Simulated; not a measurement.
**C on a Al(001) slab cut from the P6_3/mmc phase: a line through an energy map**

Aim: follow the energy of C on a Al(001) slab cut from the P6_3/mmc phase (9 atoms of substrate and one adsorbate in a 1 × 1 cell) along one coordinate, height of C10 above the plane of Al9, with the other held at position of C10 along the long diagonal of the hexagonal surface cell, from above Al9 = 2.20 Å.

Method: DFT PBE, scalar-relativistic, plane waves, PAW.

24 further runs of the same task are left out: 1 that didn't finish, 23 set aside as unsound or not needed. Runs told in other sessions of the task aren't counted.

## (1) The system as given

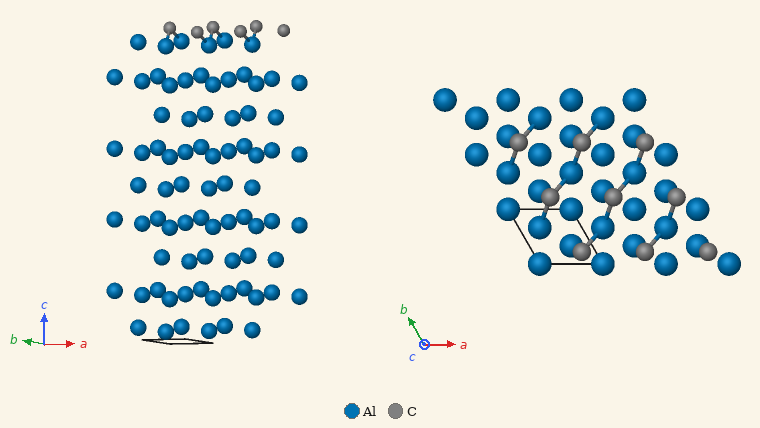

The starting structure, seen from the side (left, normal up) and from above (right) (aluminium blue, carbon grey; 3×3 surface cells (two deep in side views), with atoms on the cell's edges repeated; the outline under the slab is one cell, and the vacuum is left out).

Coordinates:

```cif
data_structure
_symmetry_space_group_name_H-M 'Cm'
_symmetry_Int_Tables_number 8
_cell_length_a 4.9425
_cell_length_b 2.8535
_cell_length_c 35.7606
_cell_angle_alpha 90.000
_cell_angle_beta 90.000
_cell_angle_gamma 90.000
_cell_volume 504.35
loop_
_atom_site_label
_atom_site_type_symbol
_atom_site_symmetry_multiplicity
_atom_site_Wyckoff_symbol
_atom_site_fract_x
_atom_site_fract_y
_atom_site_fract_z
_atom_site_occupancy
Al1 Al 2 a 0.83333 0.50000 0.11186 1
Al2 Al 2 a 0.00000 0.00000 0.17744 1
Al3 Al 2 a 0.16667 0.50000 0.24303 1
Al4 Al 2 a 0.00000 0.00000 0.30861 1
Al5 Al 2 a 0.83333 0.50000 0.37363 1
Al6 Al 2 a 0.00000 0.00000 0.43861 1
Al7 Al 2 a 0.16667 0.50000 0.50473 1
Al8 Al 2 a 0.00000 0.00000 0.57013 1
Al9 Al 2 a 0.83333 0.50000 0.63647 1
C1 C 2 a 0.27778 0.50000 0.66499 1
```

This is the geometry of the first run shown, built on a cell relaxed beforehand with the same method.

## (2) What is varied

Atoms count from 1 in the order of the input.

C is moved along a line over the surface and along the normal, above a rigid substrate.

- position of C10 along the long diagonal of the hexagonal surface cell, from above Al9: 9 values from 0.00 to 4.39 Å, periodic
- height of C10 above the plane of Al9: 8 values from 0.65 to 3.73 Å

Nothing else is relaxed. Points are written as (first, second).

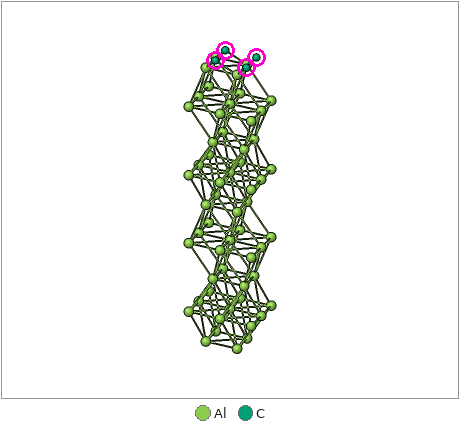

The geometry at (2.20 Å, 1.02 Å). Rings mark the moved atoms.

## (3) Grid point (2.20 Å, 1.02 Å)

A dipole layer in the vacuum cancels the field that periodic copies would set up if the slab's two faces differ.

Contents of input.yaml:

```yaml
crystal:
  lattice:
    - [2.8535431553, 0.0, 0.0]
    - [-1.4267715776, 2.4712408633, 0.0]
    - [0.0, 0.0, 35.7605581613]
  atoms:
    - { symbol: Al, position: [0.3333333333, 0.6666666667, 0.1118550774] }
    - { symbol: Al, position: [0.0, 0.0, 0.1774403133] }
    - { symbol: Al, position: [0.6666666667, 0.3333333333, 0.2430255492] }
    - { symbol: Al, position: [0.0, 0.0, 0.3086107852] }
    - { symbol: Al, position: [0.3333333333, 0.6666666667, 0.3736276285] }
    - { symbol: Al, position: [0.0, 0.0, 0.4386134276] }
    - { symbol: Al, position: [0.6666666667, 0.3333333333, 0.5047341701] }
    - { symbol: Al, position: [0.0, 0.0, 0.5701287275] }
    - { symbol: Al, position: [0.3333333333, 0.6666666667, 0.6364709985] }
    - { symbol: C, position: [0.7777777778, 0.2222222222, 0.6649940433], spin: 2.0 }
basis:
  ecutwfc: 420
kpoints:
  mp_grid: { grid: [9, 9, 1] }
hamiltonian:
  xc: pbe
  pseudopotentials: { kind: paw, paw: { folder: soft_1 } }
scf:
  occupations: { method: gaussian, width: 0.1 }
output:
  forces: true
  eigenvalues: true
  populations: true
magnetization:
  spin_polarized: true
efield:
  axis: 3
  dipole_correction: true
  ramp_width: 0.04
```

On the command line:

```console
$ dft run input.yaml --threads 1 --pin off --max-ram 3072MiB --backend cpu --events-out ev --progress --plain --runs-dir out
```

What it wrote, cut to the lines that bear on the results:

```text
Warning: RAYON_NUM_THREADS=1 ignored (pool sized by the plan → 1); use --threads N
[...]
Pseudopotentials: kind: paw
Pseudopotential: Al, paw, valence charge 3, recommended cutoff 420 eV (normal), <dir>
Pseudopotential: C, paw, valence charge 4, recommended cutoff 420 eV (normal), <dir>
Functional definition: PBE
[...]
Crystal: 10 atoms, lattice volume = 252.176 Å³
Basis set: ecut = 420 eV, 4955 PW (Γ), exchange–correlation on 40×40×480 points (8 copies of the dense FFT grid, shifted against one another)
Bands: 27, of which v1, the nominal top of the filled ones, is band 16 counted from 1 (15 counted from 0)
Symmetry: 2 space group operations
k-points: 25 of 81 (time reversal used)
[...]
Starting moments: Σ|m| = 2 μB on 1 of 10 sites
[...]
SCF iter   1: F=—  HF=-5087.150918 eV  |F-HF|=—  |Δ(HF+E_count)|=         —  Δρ=4.82e-2 (↑1.85e-2 ↓4.82e-2)  dr2=1.64e2  dr2_m=6.89e-1  M=0.285 μB ∫|m|=0.669 μB  β_m=0.30  ethr=3.10e-3  p=-0.000 e·Å  D=-3.46e-8 V/Å  ΔV_dip=0.00 eV  dr2_dipole=1.73e2  V_vac-E_F(+/−)=7.35/7.35 eV  ⟨swp⟩=9.6 [...]
spin=Collinear: LDOS preconditioning applied to the charge; magnetization (m = ρ↑ − ρ↓) channel mixes plain (no charge-response kernel on spin).
[...]
spin-set hold released at iteration 8 (site moments contracting): the magnetisation degrees of freedom join the quasi-Newton model from the next iteration; the mixer history was flushed
[...]
density mixer auto → msr1: a metal under ldos (density of states about μ 1.20 of a free-electron gas's, 20 screened modes)
[...]
WARN: the starting moments were not kept: the SCF closed with an absolute magnetisation of 2.5e-5 μB, where they sum to 2 μB in size (1 site). That is at most 0.1 of that sum. Measured as dr2_m measures the in/out step, that magnetisation stands 1.6e-10 eV from none, at or under the [...]
SCF converged after 26 iterations
Magnetization: -0.0000 μB (15.5000 up, 15.5000 down)
Absolute magnetization: 0.0000 μB (∫|ρ↑−ρ↓|, with the PAW one-centre terms)
Spin contamination: 0.0000 ħ² per cell (⟨S²⟩ above its minimum at these occupations)
[...]
Free energy (F): -5083.425248 eV
[...]
E sigma→0 (E₀):  -5083.414572 eV
Entropy (-TS):   -0.021353 eV (-2.135 meV/atom)
Fermi energy:    2.708944 eV
Dipole field:    D = -0.082071 V/Å  (p = -0.114375 e·Å, saw-weighted, corrected)
Work function:   Φ+ = 6.9991 eV   Φ− = 4.0642 eV
Levels:          The Fermi level and band energies are counted from a zero that moves with the ramp; work functions are not
[...]
--- Forces (eV/Å), atoms counted from 1 ---
  atom   1  Al    -0.00171272     0.00098884    -0.05660873
  atom   2  Al     0.00827468    -0.00477739     0.02546837
  atom   3  Al    -0.00999012     0.00576780    -0.02207254
  atom   4  Al     0.00609879    -0.00352114    -0.07829521
  atom   5  Al     0.00144155    -0.00083228     0.08835417
  atom   6  Al    -0.02020272     0.01166405     0.11562281
  atom   7  Al     0.05423473    -0.03131244    -0.16125137
  atom   8  Al    -0.05583408     0.03223582    -0.08655398
[...]
--- Band table (eV; the first three rows and the last of 50) ---
[... band rows left out ...]
[...]
--- Löwdin populations: 10 sites ---
  site symbol       q [e]    m [muB]
     0     Al      2.9482     0.0000
     1     Al      2.9427     0.0000
     2     Al      2.9791     0.0000
     3     Al      2.9404     0.0000
     4     Al      2.9693     0.0000
     5     Al      2.9328     0.0000
     6     Al      2.9803     0.0000
     7     Al      2.9645     0.0000
     8     Al      2.3616     0.0000
     9      C      4.5258    -0.0000
  spilling = 0.014690 (of n_electrons = 31.000000)
```

Wall time 86 s (1 thread of Arm Neoverse V1, shared host); peak memory 0.59 GiB.

This gives work function 7.00 eV (top face), 4.06 eV (bottom face); dipole along +c -0.114 e·Å per cell.

## (4) The run at (2.20 Å, 1.39 Å)

Changes to input.yaml since step 3:

```diff
@@ -15,3 +15,3 @@
     - { symbol: Al, position: [0.3333333333, 0.6666666667, 0.6364709985] }
-    - { symbol: C, position: [0.7777777778, 0.2222222222, 0.6649940433], spin: 2.0 }
+    - { symbol: C, position: [0.7777777778, 0.2222222222, 0.6753406379], spin: 2.0 }
 basis:
```

On the command line:

```console
$ dft run input.yaml --threads 1 --pin off --max-ram 3072MiB --backend cpu --events-out ev --progress --plain --runs-dir out
```

What it wrote, cut to the lines that bear on the results:

```text
[...]
WARN: the starting moments were not kept: the SCF closed with an absolute magnetisation of 1.1e-5 μB, where they sum to 2 μB in size (1 site). That is at most 0.1 of that sum. Measured as dr2_m measures the in/out step, that magnetisation stands 3.9e-11 eV from none, at or under the [...]
SCF converged after 25 iterations
Magnetization: 0.0000 μB (15.5000 up, 15.5000 down)
Absolute magnetization: 0.0000 μB (∫|ρ↑−ρ↓|, with the PAW one-centre terms)
Spin contamination: 0.0000 ħ² per cell (⟨S²⟩ above its minimum at these occupations)
[...]
Free energy (F): -5083.763378 eV
[...]
E sigma→0 (E₀):  -5083.747438 eV
Entropy (-TS):   -0.031879 eV (-3.188 meV/atom)
Fermi energy:    2.766911 eV
Dipole field:    D = -0.084351 V/Å  (p = -0.117552 e·Å, saw-weighted, corrected)
Work function:   Φ+ = 7.0762 eV   Φ− = 4.0598 eV
Levels:          The Fermi level and band energies are counted from a zero that moves with the ramp; work functions are not
[...]
--- Forces (eV/Å), atoms counted from 1 ---
  atom   1  Al    -0.00077835     0.00044938    -0.06719294
  atom   2  Al     0.00154163    -0.00089006     0.04631746
  atom   3  Al    -0.00012068     0.00006967    -0.02386156
  atom   4  Al     0.00246652    -0.00142405    -0.04416361
  atom   5  Al    -0.00325880     0.00188147     0.05504038
  atom   6  Al    -0.02183237     0.01260493     0.07869412
  atom   7  Al     0.02942680    -0.01698957    -0.11665158
  atom   8  Al     0.03538452    -0.02042926     0.04380343
[...]
--- Band table (eV; the first three rows and the last of 50) ---
[... band rows left out ...]
[...]
--- Löwdin populations: 10 sites ---
  site symbol       q [e]    m [muB]
     0     Al      2.9501    -0.0000
     1     Al      2.9409    -0.0000
     2     Al      2.9784    -0.0000
     3     Al      2.9431    -0.0000
     4     Al      2.9632     0.0000
     5     Al      2.9417     0.0000
     6     Al      2.9764     0.0000
     7     Al      2.9777     0.0000
     8     Al      2.5379    -0.0000
     9      C      4.3416     0.0000
  spilling = 0.014485 (of n_electrons = 31.000000)
```

Run time: 94 s. Hardware: 1 thread of Arm Neoverse V1, shared host; peak memory 0.56 GiB.

This gives work function 7.08 eV (top face), 4.06 eV (bottom face); dipole along +c -0.118 e·Å per cell.

## (5) Point (2.20 Å, 1.76 Å)

Changes to input.yaml since step 4:

```diff
@@ -15,3 +15,3 @@
     - { symbol: Al, position: [0.3333333333, 0.6666666667, 0.6364709985] }
-    - { symbol: C, position: [0.7777777778, 0.2222222222, 0.6753406379], spin: 2.0 }
+    - { symbol: C, position: [0.7777777778, 0.2222222222, 0.6856872326], spin: 2.0 }
 basis:
```

On the command line:

```console
$ dft run input.yaml --threads 1 --pin off --max-ram 3072MiB --backend cpu --events-out ev --progress --plain --runs-dir out
```

What it wrote, cut to the lines that bear on the results:

```text
[...]
WARN: the starting moments were not kept: the SCF closed with an absolute magnetisation of 8.1e-6 μB, where they sum to 2 μB in size (1 site). That is at most 0.1 of that sum. Measured as dr2_m measures the in/out step, that magnetisation stands 9.5e-12 eV from none, at or under the [...]
SCF converged after 20 iterations
Magnetization: 0.0000 μB (15.5000 up, 15.5000 down)
Absolute magnetization: 0.0000 μB (∫|ρ↑−ρ↓|, with the PAW one-centre terms)
Spin contamination: 0.0000 ħ² per cell (⟨S²⟩ above its minimum at these occupations)
[...]
Free energy (F): -5083.332901 eV
[...]
E sigma→0 (E₀):  -5083.317509 eV
Entropy (-TS):   -0.030784 eV (-3.078 meV/atom)
Fermi energy:    2.831346 eV
Dipole field:    D = -0.078542 V/Å  (p = -0.109457 e·Å, saw-weighted, corrected)
Work function:   Φ+ = 6.8823 eV   Φ− = 4.0736 eV
Levels:          The Fermi level and band energies are counted from a zero that moves with the ramp; work functions are not
[...]
--- Forces (eV/Å), atoms counted from 1 ---
  atom   1  Al    -0.00038767     0.00022382    -0.08625632
  atom   2  Al    -0.00335859     0.00193909     0.04317293
  atom   3  Al     0.00760238    -0.00438924    -0.02263431
  atom   4  Al    -0.00197793     0.00114196    -0.00905824
  atom   5  Al    -0.00337076     0.00194611     0.04124577
  atom   6  Al    -0.01391223     0.00803223     0.09077843
  atom   7  Al    -0.01270149     0.00733321    -0.13379350
  atom   8  Al     0.08067476    -0.04657760     0.19156939
[...]
--- Band table (eV; the first three rows and the last of 50) ---
[... band rows left out ...]
[...]
--- Löwdin populations: 10 sites ---
  site symbol       q [e]    m [muB]
     0     Al      2.9509    -0.0000
     1     Al      2.9385    -0.0000
     2     Al      2.9805    -0.0000
     3     Al      2.9410    -0.0000
     4     Al      2.9615    -0.0000
     5     Al      2.9482    -0.0000
     6     Al      2.9706     0.0000
     7     Al      2.9755     0.0000
     8     Al      2.6678    -0.0000
     9      C      4.2306     0.0000
  spilling = 0.014032 (of n_electrons = 31.000000)
```

Run time: 71 s. Hardware: 1 thread of Arm Neoverse V1, shared host; peak memory 0.58 GiB.

This gives work function 6.88 eV (top face), 4.07 eV (bottom face); dipole along +c -0.109 e·Å per cell.

(Part 1 of 2 ends here.)
